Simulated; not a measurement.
# Atoms in PH₄I

PH₄I in the tetragonal space group P4/nmm; a = 6.013 Å and c = 4.467 Å. This is the relaxed structure, by PBEsol with D3(BJ) dispersion.

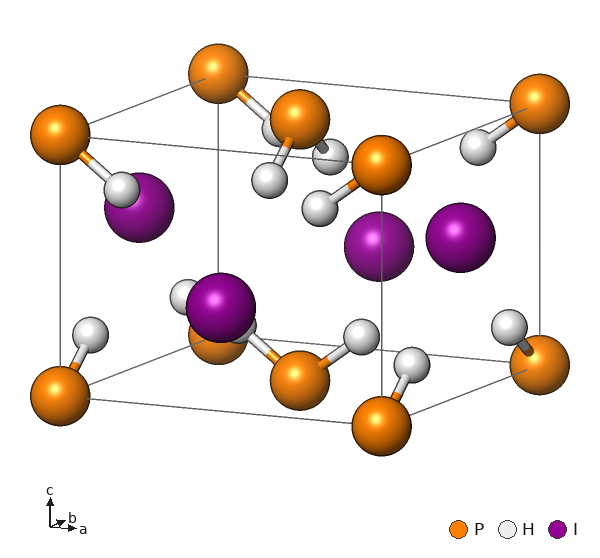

An atom on a face belongs half to this cell, one on an edge a quarter and one at a corner an eighth, since the neighbouring cells share it. That gives:

| element | place | drawn | share of each | atoms |
| --- | --- | --- | --- | --- |
| P | at a corner | 8 | 1/8 | 1 |
| P | on a face | 2 | 1/2 | 1 |
| H | on a face | 8 | 1/2 | 4 |
| H | inside | 4 | 1 | 4 |
| I | on a face | 4 | 1/2 | 2 |

So the cell holds 2 P, 8 H and 2 I, which is two formula units of PH₄I.

Its volume is 161.53 Å³ and the atoms in it weigh 323.82 u, so the density is 323.82 × 1.6605 / 161.53 = 3.33 g/cm³.

The structure is taken as given: this run doesn't tell whether it is the form that the compound takes at room conditions.

Measured cost: 21 s on 8 threads of Intel Xeon at 2.70GHz, shared host (cell relaxation, PBEsol+D3(BJ), PH4I, 12 atoms, k-mesh 4×4×4, cutoff 420 eV).
